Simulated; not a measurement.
# Phonons of MoSe2 (P6_3/mmc) against volume, part 3 of 3

Aim: how do the optical modes of MoSe2 (P6_3/mmc) move with volume?

DFT LDA, scalar-relativistic, plane waves, PAW; PAW set soft_1.

So far, mean high-frequency dielectric constant: step 4 (zone-centre response at rest) 14.1.

The database entry behind the starting cell has ideal inner coordinates that were not refined, so it need not match the best structure at ambient conditions.

## 6. Modes of this member: 1.06 times the volume at rest

The zone-centre modes follow for 1.06 times the volume at rest, with the response to a field.

input.yaml

```yaml
crystal:
  lattice:
    - [3.2645046624, 0.0, 0.0]
    - [-1.6322523312, 2.8271439684, 0.0]
    - [0.0, 0.0, 13.3717872461]
  atoms:
    - { symbol: Se, position: [0.3333333333, 0.6666666667, 0.6262790888] }
    - { symbol: Se, position: [0.6666666667, 0.3333333333, 0.1262790888] }
    - { symbol: Se, position: [0.3333333333, 0.6666666667, 0.8737209112] }
    - { symbol: Se, position: [0.6666666667, 0.3333333333, 0.3737209112] }
    - { symbol: Mo, position: [0.3333333333, 0.6666666667, 0.25] }
    - { symbol: Mo, position: [0.6666666667, 0.3333333333, 0.75] }
kpoints:
  mp_grid: { grid: [12, 12, 3] }
hamiltonian:
  xc: lda
  pseudopotentials: { kind: paw, paw: { folder: soft_1 }, xc_functional: pbe }
scf:
  occupations: { method: fixed }
output:
  eigenvalues: true
phonons:
  method: dfpt
  dielectric: true
  rigid_motions: translations
```

Launch:

```console
dft run input.yaml --threads 8 --pin off --max-ram 16384MiB --backend cpu --events-out ev --progress --plain --runs-dir out
```

Numbers of over 12 decimals in the logs are rounded to 6 here.

What it wrote:

```text
[...]
Crystal: 6 atoms, lattice volume = 123.411 Å³
Basis set: ecut = 420 eV, 2457 PW (Γ), exchange–correlation on 48×48×180 points (8 copies of the dense FFT grid, shifted against one another)
Bands: 56, of which v1, the nominal top of the filled ones, is band 46 counted from 1 (45 counted from 0)
Symmetry: 24 space group operations
k-points: 121 of 432 (irreducible under 2 space group operations, time reversal used)
[...]
SCF iter   1: F=—  HF=-31224.807782 eV  |F-HF|=—  |Δ(HF+E_count)|=         —  Δρ=4.27e-2  dr2=5.79e0  ethr=3.10e-3  ⟨swp⟩=4.9  Hψ=20879  notcnv=0  defer=819
[...]
SCF iter  12: F=-31223.169037 eV  HF=-31223.169037 eV  |F-HF|=2.55e-11  |Δ(HF+E_count)|=  5.09e-11  Δρ=1.19e-7  dr2=3.48e-11  ethr=1.00e-12  ⟨swp⟩=13.9  Hψ=37748  notcnv=0
SCF 1 converged in 12 iterations: F = -31223.169037 eV  dr2 = 3.48e-11
[...]
Bands: 47, of which v1, the nominal top of the filled ones, is band 46 counted from 1 (45 counted from 0)
k-points: 84 of 576 (irreducible under 8 space group operations)
[...]
Eigensolver: Dense (84 Hₖ)
SCF iter   1: F=—  HF=-31222.954455 eV  |F-HF|=—  |Δ(HF+E_count)|=         —  Δρ=4.94e-4  dr2=1.12e-4  ethr=1.00e-1
[...]
SCF iter   5: F=-31222.954478 eV  HF=-31222.954478 eV  |F-HF|=1.70e-8  |Δ(HF+E_count)|=   7.63e-8  Δρ=7.31e-6  dr2=6.82e-8  ethr=6.72e-10
SCF 1 converged in 5 iterations: F = -31222.954478 eV  dr2 = 6.82e-8
[...]
SCF converged after 12 iterations
Free energy (F): -31223.169037 eV
[...]
Internal energy: -31223.169037 eV  (E = F + TS)
E sigma→0 (E₀):  -31223.169037 eV
Fermi energy:    11.320642 eV
[...]
--- Band table (eV; the first three rows and the last of 121) ---
  k-point 0: bands = [... 42 lower, 9.9244, 10.3130, 10.3136, 11.3206, 14.0283, 14.0283, 14.0691, 14.0691, ... 6 higher]
  k-point 1: bands = [... 42 lower, 9.9178, 9.9178, 10.9135, 11.2282, 14.0348, 14.0348, 14.0540, 14.0540, ... 6 higher]
  k-point 2: bands = [... 42 lower, 9.9326, 10.3372, 10.6207, 11.1958, 13.7655, 13.7926, 13.8435, 13.9770, ... 6 higher]
  k-point 120: bands = [... 42 lower, 9.3244, 9.4483, 10.5895, 10.6412, 12.7892, 13.0597, 13.4696, 13.5200, ... 6 higher]
[...]
ASR residual: 2.053e-4 → 0.000e0 eV/Å²; symmetrization residual: 7.922e-5 eV/Å²
  ASR residual per site (eV/Å²): 2.02e-5 2.02e-5 2.02e-5 2.02e-5 2.05e-4 2.05e-4
[...]
ε∞ (high-frequency dielectric tensor):
       15.946734     0.000000     0.000000
        0.000000    15.946734     0.000000
        0.000000     0.000000     6.831666
  ε⁰ (static dielectric tensor: ions relaxed, cell fixed):
       16.504558    -0.000000    -0.000000
       -0.000000    16.504558     0.000000
       -0.000000     0.000000     6.915242
  ε⁰ − ε∞ (ionic part):
        0.557824    -0.000000    -0.000000
       -0.000000     0.557824     0.000000
       -0.000000     0.000000     0.083577
[...]
Born effective charges Z* (e; rows j = field, columns β = displacement):
    site 0:
         0.92994   -0.00000    0.00000
         0.00000    0.92994   -0.00000
        -0.00000   -0.00000    0.44067
    site 1:
         0.92994   -0.00000    0.00000
        -0.00000    0.92994    0.00000
        -0.00000    0.00000    0.44067
    site 2:
         0.92994   -0.00000   -0.00000
         0.00000    0.92994    0.00000
         0.00000    0.00000    0.44067
    site 3:
         0.92994   -0.00000   -0.00000
        -0.00000    0.92994   -0.00000
         0.00000   -0.00000    0.44067
    site 4:
        -1.85989   -0.00000   -0.00000
         0.00000   -1.85989    0.00000
         0.00000    0.00000   -0.88134
    site 5:
        -1.85989    0.00000   -0.00000
        -0.00000   -1.85989    0.00000
         0.00000    0.00000   -0.88134
  Z* charge neutrality: 3.334e-2 e pre-enforcement
  solved inside a basis spanned on kpoints, on 12×12×4 k-points, its susceptibility summed on 16×16×4: ε∞ is read to err by 9.4e-2, Z* by 2.7e-2 e (field_mesh: kpoints solves on kpoints); Z* is corrected for what the basis lacks
  optical modes at Γ without the LO–TO term, one row a degenerate level:
      ω (cm⁻¹)  modes    IR ((D/Å)²/amu)
         18.32      2             0.0000
         19.51      1             0.0000
        168.49      2             0.0000
        169.13      2             0.0000
        242.05      1             0.0000
        242.19      1             0.0000
        287.80      2             0.0000
        287.83      2             5.3481
        352.37      1             0.6005
        354.42      1             0.0000
  optical modes at Γ + LO–TO along q̂ = [1.0000, 0.0000, 0.0000]:
      ω (cm⁻¹)  modes    IR ((D/Å)²/amu)
         18.32      2             0.0000
         19.51      1             0.0000
        168.49      2             0.0000
[...]
optical modes at Γ + LO–TO along q̂ = [0.0000, 1.0000, 0.0000]:
      ω (cm⁻¹)  modes    IR ((D/Å)²/amu)
[...]
352.37      1             0.6005
        354.42      1             0.0000
  optical modes at Γ + LO–TO along q̂ = [0.0000, 0.0000, 1.0000]:
      ω (cm⁻¹)  modes    IR ((D/Å)²/amu)
         18.32      2             0.0000
         19.51      1             0.0000
        168.49      2             0.0000
        169.13      2             0.0000
        242.05      1             0.0000
        242.19      1             0.0000
        287.80      2             0.0000
        287.83      2             5.3481
        354.42      1             0.0000
        354.52      1             0.6005
```

Run time: 2.6 min. Hardware: 8 threads of Arm Neoverse V1, shared host; peak memory 3.5 GiB; 19 min of CPU time.

This step gave:

```
sum-rule residual before enforcement                    : 2.05e-4 eV/Å²
miss of the charge sum rule                             : 0.03334 e
estimated error of the dielectric tensor                : 0.09403
estimated error of the Born charges                     : 0.02687 e
highest optical mode at the zone centre (no LO-TO term) : 354.4 cm⁻¹
lowest optical zone-centre mode                         : 18.32 cm⁻¹
mean high-frequency dielectric constant                 : 12.91
largest Born charge (third of the trace)                : -1.534 e
mean static dielectric constant                         : 13.31
top of the zone-centre spectrum with the field          : 354.5 cm⁻¹
```

Without the LO-TO term. Patterns of degenerate modes are one choice out of their space. Modes at Γ, with each element's share of the kinetic energy:

```csv
mode,frequency (cm⁻¹),symmetry,Se %,Mo %
1,0.0,acoustic,62,38
2,0.0,acoustic,62,38
3,0.0,acoustic,62,38
4,18.3,E2g,62,38
5,18.3,E2g,62,38
6,19.5,B1g,62,38
7,168.5,E2u,100,0
8,168.5,E2u,100,0
9,169.1,E1g,100,0
10,169.1,E1g,100,0
11,242.1,A1g,100,0
12,242.2,B2u,100,0
13,287.8,not assigned,38,62
14,287.8,not assigned,38,62
15,287.8,not assigned,38,62
16,287.8,not assigned,38,62
17,352.4,A2u,38,62
18,354.4,B1g,38,62
```

Transverse modes. Infrared lines, with heights relative to the strongest:

```csv
position (cm⁻¹),lines merged,relative intensity
18,1,0.0
20,1,0.0
168,1,0.0
169,1,0.0
242,2,0.0
288,2,100
352,1,11
354,1,0.0
```

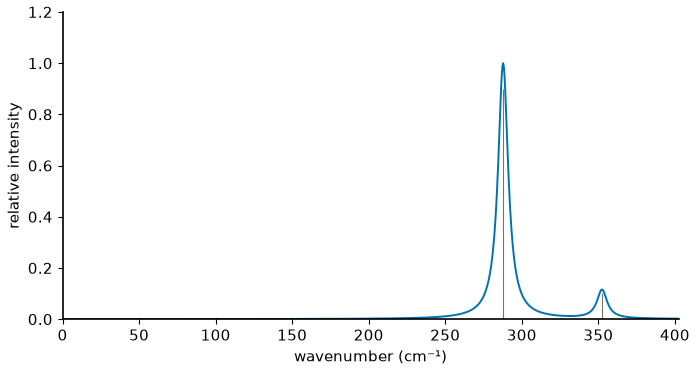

The infrared spectrum, broadened with Lorentzians of width 8 cm⁻¹; bars mark the lines.

Without the LO-TO term the lowest optical mode is real, 18.3 cm⁻¹, and the highest lies at 354.4 cm⁻¹.

For the mean high-frequency dielectric constant, step 4 gave 14.1; this run, with volume ratio 1.06, gives 12.9 (-8 %).

## 7. A member of the series: 0.9 times the volume at rest

The cell is set to 0.9 times the volume at rest, and shape and atoms relax at that volume.

input.yaml

```yaml
crystal:
  lattice:
    - [3.1722508643, 0.0, 0.0]
    - [-1.5861254322, 2.7472498357, 0.0]
    - [0.0, 0.0, 12.0233541603]
  atoms:
    - { symbol: Se, position: [0.3333333333, 0.6666666667, 0.6126159071] }
    - { symbol: Se, position: [0.6666666667, 0.3333333333, 0.1126159071] }
    - { symbol: Se, position: [0.3333333333, 0.6666666667, 0.8873840929] }
    - { symbol: Se, position: [0.6666666667, 0.3333333333, 0.3873840929] }
    - { symbol: Mo, position: [0.3333333333, 0.6666666667, 0.25] }
    - { symbol: Mo, position: [0.6666666667, 0.3333333333, 0.75] }
kpoints:
  mp_grid: { grid: [12, 12, 3] }
hamiltonian:
  xc: lda
  pseudopotentials: { kind: paw, paw: { folder: soft_1 }, xc_functional: pbe }
scf:
  occupations: { method: gaussian, width: 0.02 }
output:
  forces: true
  stress: true
  eigenvalues: true
relax:
  adjacent_minimum: "off"
  f_tol: 0.001
  max_steps: 60
  cell: { stress_tol: 0.01, fix: [volume] }
```

What it wrote:

```text
[...]
Crystal: 6 atoms, lattice volume = 104.783 Å³
Basis set: ecut = 420 eV, 2069 PW (Γ)
Bands: 56, of which v1, the nominal top of the filled ones, is band 46 counted from 1 (45 counted from 0)
Symmetry: 24 space group operations
[...]
k-points: 38 of 432
[...]
- [3.177289, 2.8913381505410062e-11, 0.0]
    - [-1.588644, 2.751613, 0.0]
    - [0.0, 0.0, 11.985257]
  atoms:
    - { symbol: Se, position: [0.333333, 0.666667, 0.610992] }
    - { symbol: Se, position: [0.666667, 0.333333, 0.110992] }
    - { symbol: Se, position: [0.333333, 0.666667, 0.889008] }
    - { symbol: Se, position: [0.666667, 0.333333, 0.389008] }
    - { symbol: Mo, position: [0.333333, 0.666667, 0.25] }
    - { symbol: Mo, position: [0.666667, 0.333333, 0.75] }
[key lines of the parts left out:]
SCF converged after 9 iterations
Free energy (F): -31222.968853 eV
Fermi energy:    14.882152 eV
P = ⅓ Tr σ = 7.9603 GPa (79.603 kbar)
```

The job ended after 12 s (8 threads; peak memory 0.7 GiB).

Step by step:

```csv
step,energy less that of the first step (eV),largest force component (eV/Å),pressure (GPa),volume (Å³)
1,0.0000,0.3523,9.74,104.78
2,0.0014,0.3251,6.30,104.78
3,-0.0121,0.0377,7.87,104.78
4,-0.0120,0.0018,7.88,104.78
5,-0.0128,0.0003,7.96,104.78
6*,-0.0128,0.0003,7.96,104.78
```

Relaxation steps marked * repeat the geometry before them on a plane-wave basis chosen anew for their cell, so energy and pressure can jump there. Relaxation steps 2, 4 were tried and not accepted.

Forces are held to the 24 operations that the run works with; a distortion that breaks them can't arise in this run.

```csv
"conventional cell, symmetrised",before,after,change
a (Å),3.172,3.177,+0.2 %
b (Å),3.172,3.177,+0.2 %
c (Å),12.023,11.985,-0.3 %
volume (Å³/atom),17.46,17.46,+0.0 %
```

The atoms that moved most (Å, as changes of fractional coordinates times the final cell):

```csv
atom,dx,dy,dz,length
Se3,0.000,0.000,0.019,0.019
Se4,0.000,0.000,0.019,0.019
Se1,0.000,0.000,-0.019,0.019
Se2,0.000,0.000,-0.019,0.019
```

This step gave:

| Item | Value |
| --- | --- |
| pressure | 7.960 GPa |
| gap on the k-mesh | 0.3724 eV |
| volume per atom | 17.46 Å³ |

The largest force component left is 0.32 meV/Å, at a pressure of 7.96 GPa.

## 8. Modes of this member: 0.9 times the volume at rest

The zone-centre modes follow for 0.9 times the volume at rest, with the response to a field.

input.yaml

```yaml
crystal:
  lattice:
    - [3.1772885923, 0.0, 0.0]
    - [-1.5886442962, 2.7516126361, 0.0]
    - [0.0, 0.0, 11.985257294]
  atoms:
    - { symbol: Se, position: [0.3333333333, 0.6666666667, 0.6109919356] }
    - { symbol: Se, position: [0.6666666667, 0.3333333333, 0.1109919356] }
    - { symbol: Se, position: [0.3333333333, 0.6666666667, 0.8890080644] }
    - { symbol: Se, position: [0.6666666667, 0.3333333333, 0.3890080644] }
    - { symbol: Mo, position: [0.3333333333, 0.6666666667, 0.25] }
    - { symbol: Mo, position: [0.6666666667, 0.3333333333, 0.75] }
kpoints:
  mp_grid: { grid: [12, 12, 3] }
hamiltonian:
  xc: lda
  pseudopotentials: { kind: paw, paw: { folder: soft_1 }, xc_functional: pbe }
scf:
  occupations: { method: fixed }
output:
  eigenvalues: true
phonons:
  method: dfpt
  dielectric: true
  rigid_motions: translations
```

What it wrote:

```text
[...]
Crystal: 6 atoms, lattice volume = 104.783 Å³
Basis set: ecut = 420 eV, 2069 PW (Γ), exchange–correlation on 48×48×180 points (8 copies of the dense FFT grid, shifted against one another)
Bands: 56, of which v1, the nominal top of the filled ones, is band 46 counted from 1 (45 counted from 0)
Symmetry: 24 space group operations
k-points: 121 of 432 (irreducible under 2 space group operations, time reversal used)
[...]
ω (cm⁻¹)  modes    IR ((D/Å)²/amu)
[...]
optical modes at Γ + LO–TO along q̂ = [0.0000, 1.0000, 0.0000]:
      ω (cm⁻¹)  modes    IR ((D/Å)²/amu)
[...]
optical modes at Γ + LO–TO along q̂ = [0.0000, 0.0000, 1.0000]:
      ω (cm⁻¹)  modes    IR ((D/Å)²/amu)
[...]
297.77      2             0.0000
        298.57      2             6.0073
        367.18      1             1.9388
        370.18      1             0.0000
[key lines of the parts left out:]
SCF converged after 12 iterations
Free energy (F): -31222.968856 eV
Fermi energy:    14.696922 eV
```

Run time: 2.3 min. Hardware: 8 threads; peak memory 3.1 GiB; 17 min of CPU time.

This step gave:

- sum-rule residual before enforcement: 1.48e-4 eV/Å²
- miss of the charge sum rule: 0.01983 e
- estimated error of the dielectric tensor: 0.1029
- estimated error of the Born charges: 0.02496 e
- highest optical mode at the zone centre (no LO-TO term): 370.2 cm⁻¹
- lowest optical zone-centre mode: 48.79 cm⁻¹
- mean high-frequency dielectric constant: 16.27
- largest Born charge (third of the trace): -1.842 e
- mean static dielectric constant: 16.82
- top of the zone-centre spectrum with the field: 370.2 cm⁻¹

Without the LO-TO term. Patterns of degenerate modes are one choice out of their space. The modes at Γ (shares of kinetic energy by element, %):

```csv
mode,frequency (cm⁻¹),symmetry,Se %,Mo %
1,0.0,acoustic,62,38
2,0.0,acoustic,62,38
3,0.0,acoustic,62,38
4,48.8,E2g,63,37
5,48.8,E2g,63,37
6,86.9,B1g,61,39
7,174.6,E2u,100,0
8,174.6,E2u,100,0
9,180.3,E1g,100,0
10,180.3,E1g,100,0
11,250.6,B2u,100,0
12,264.3,A1g,100,0
13,297.8,E2g,37,63
14,297.8,E2g,37,63
15,298.6,E1u,38,62
16,298.6,E1u,38,62
17,363.0,A2u,38,62
18,370.2,B1g,39,61
```

Transverse modes. Lines of the infrared spectrum (strongest = 100):

```csv
position (cm⁻¹),relative intensity
49,0.0
87,0.0
175,0.0
180,0.0
251,0.0
264,0.0
298,0.0
299,100
363,32
370,0.0
```

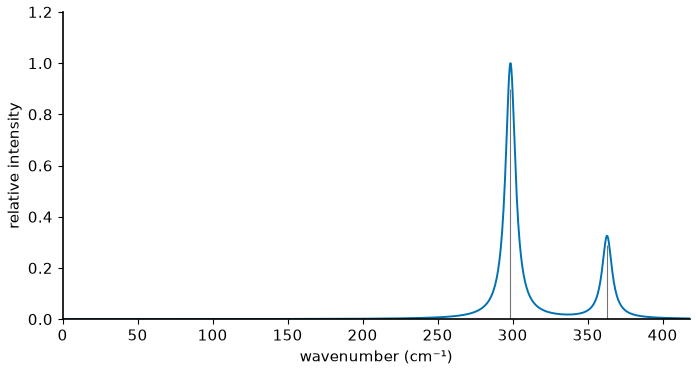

The infrared spectrum, broadened with Lorentzians of width 8 cm⁻¹; bars mark the lines.

Without the LO-TO term the lowest optical mode is real, 48.8 cm⁻¹, and the highest lies at 370.2 cm⁻¹.

For the mean high-frequency dielectric constant, step 4 gave 14.1; this run, with volume ratio 0.9, gives 16.3 (+15 %).

## 9. The series together

The members are set side by side, also those not shown above.

Each row is one cell with its response, relaxed at fixed volume as far as symmetry leaves anything free; energies are extrapolated to zero smearing, and E0 is that at rest; the axis is the Cartesian z axis of the cell; shape and atoms are relaxed in each cell where symmetry leaves them free. State of the crystal along the series:

```csv
volume ratio,V (Å³/atom),pressure (GPa),E - E0 (meV/atom),first cell vector (Å),third cell vector (Å),gap on mesh (eV),ε∞ along the axis,"ε∞ across the axis, mean",ε0 along the axis,"ε0 across the axis, mean","largest Born charge in size, a third of the trace (e)","top mode with the field, highest of q along x, y and z (cm⁻¹)"
0.9,17.46,7.96,39.98,3.177,11.98,0.3724,12.98,17.91,13.28,18.6,1.842,370.2
0.92,17.85,5.695,23.52,3.196,12.11,0.4511,12.03,17.68,12.31,18.34,1.802,366.5
0.94,18.24,3.792,12.11,3.212,12.25,0.5287,11.15,17.45,11.4,18.09,1.759,363.3
0.96,18.63,2.222,4.889,3.226,12.4,0.605,10.33,17.23,10.54,17.85,1.716,360.6
0.98,19.02,0.9629,1.096,3.238,12.56,0.682,9.544,17,9.726,17.6,1.675,358.3
0.99,19.21,0.4345,0.2532,3.244,12.65,0.7198,9.172,16.88,9.34,17.48,1.655,357.4
1,19.4,-0.005779,0,3.248,12.74,0.7595,8.8,16.75,8.953,17.34,1.636,356.7
1.02,19.79,-0.7259,0.9433,3.256,12.94,0.838,8.102,16.5,8.229,17.08,1.599,355.4
1.04,20.18,-1.212,3.324,3.261,13.15,0.9181,7.445,16.23,7.548,16.8,1.564,354.7
1.06,20.57,-1.49,6.62,3.264,13.37,0.9998,6.832,15.95,6.915,16.5,1.534,354.5
```

Without the LO-TO term; each mode is tracked from rest by its pattern, and modes that stay within 0.3 cm⁻¹ of each other stand once; shape and atoms are relaxed in each cell where symmetry leaves them free. Optical modes along the series:

```csv
V (Å³/atom),mode 4 E2g (cm⁻¹),mode 6 B1g (cm⁻¹),mode 7 E2u (cm⁻¹),mode 9 E1g (cm⁻¹),mode 11 B2u (cm⁻¹),mode 12 A1g (cm⁻¹),mode 13 (cm⁻¹),mode 15 (cm⁻¹),mode 17 A2u (cm⁻¹),mode 18 B1g (cm⁻¹)
17.46,48.79,86.91,174.6,180.3,250.6,264.3,297.8,298.6,363,370.2
17.85,44.53,78.45,173.2,178,248.6,259.7,295.5,296.2,360.2,366.5
18.24,40.37,69.95,172.1,175.9,246.8,255.5,293.5,294.1,357.7,363.3
18.63,36.35,61.51,171,174,245.4,251.9,291.8,292.2,355.8,360.6
19.02,32.41,53.05,170.1,172.5,244.2,248.9,290.4,290.7,354.2,358.3
19.21,30.51,48.9,169.8,171.8,243.7,247.6,289.7,290,353.6,357.4
19.4,28.61,44.65,169.5,171.2,243.3,246.4,289.3,289.5,353.2,356.7
19.79,25,36.35,169,170.2,242.7,244.4,288.4,288.6,352.5,355.4
20.18,21.56,28.05,168.6,169.6,242.3,243,288,288.1,352.2,354.7
20.57,18.32,19.51,168.5,169.1,242.2,242.1,287.8,287.8,352.4,354.4
```

From cubic fits (parabolas where under five rows exist) of ln ω and P against ln V through the rows within about 4 % of rest: γ = −d ln ω / d ln V and dω/dP = γ ω / B. Slopes at rest:

```csv
mode,fitted frequency at rest (cm⁻¹),Grüneisen parameter γ,dω/dP (cm⁻¹/GPa)
mode 4 E2g,28.6,6.49,4.43
mode 6 B1g,44.7,9.34,9.98
mode 7 E2u,169.5,0.17,0.7
mode 9 E1g,171.2,0.32,1.32
mode 11 B2u,243.3,0.15,0.88
mode 12 A1g,246.4,0.45,2.66
mode 13,289.2,0.16,1.12
mode 15,289.5,0.18,1.24
mode 17 A2u,353.1,0.12,1.01
mode 18 B1g,356.7,0.2,1.71
```

## 10. Outcome

```
members                                                          : 10
highest optical mode at the zone centre (no LO-TO term), at rest : 356.7 cm⁻¹
bulk modulus at rest                                             : 41.9 GPa
mode 13, γ                                                       : 0.16
mode 15, γ                                                       : 0.18
mode 17 A2u, γ                                                   : 0.12
mode 18 B1g, γ                                                   : 0.20
```

What this shows: The series spans -1.5 to 8.0 GPa, and the slope at rest gives a bulk modulus of 42 GPa. Among the modes in the table of slopes γ runs from 0.12 (mode 17 A2u) to 9.34 (mode 6 B1g). ε∞ along z is 8.80 at rest, with d ln ε∞ / d ln V = -4.10. One k mesh and one cutoff serve the ground states and modes of all volumes; the field response picks its own mesh. These are harmonic frequencies at zero temperature: anharmonic shifts, linewidths and thermal expansion are left out. The PAW files were made for PBE; the program adapts parts of them to the functional of the run, but their partial waves stay those of PBE, an approximation that was not tested in this session. Only the zone centre was solved, so an instability at another wavevector cannot show here. The level has no dispersion term, on which the spacing and the interlayer modes of this layered crystal depend.

Comparison with the measured values:

| quantity | measured | LDA, PAW; PAW set soft_1 |
| --- | --- | --- |
| lattice constant a (Å) | 3.285 | 3.248 (-1.1 %) |
| lattice constant c (Å) | 12.921 | 12.742 (-1.4 %) |
| Raman mode, A1g (cm⁻¹) | 243.5 | 246 (+1.2 %) |
| Raman mode, E2g(1) (cm⁻¹) | 285 | 289 (+1.5 %) |

Measured values from arxiv:1906.09923 (2019) and arxiv:2208.02505 (2022).

Verdict: The lattice constant a is off by -1.1 %: fair agreement. The lattice constant c is off by -1.4 %: fair agreement. The Raman mode is off by +1.2 %: good agreement. The Raman mode is off by +1.5 %: good agreement. The grades are ours: good and fair within 0.7 and 1.5 % for the lattice constant a, 0.8 and 2 % for the lattice constant c and 3 and 7 % for the Raman mode. Zero-point motion and thermal expansion (measured at up to 300 K) are not in the computed lattice constants and Raman mode.

[Logs are printed without paths, hosts, clocks, repeated set-up lines and the standing remarks that a program may print on its own settings, such as how far it seeks lower states.]

[Hosts, paths, dates, database ids (printed as entryN), source tags and the programs' standing remarks are cut or masked in the printed files.]
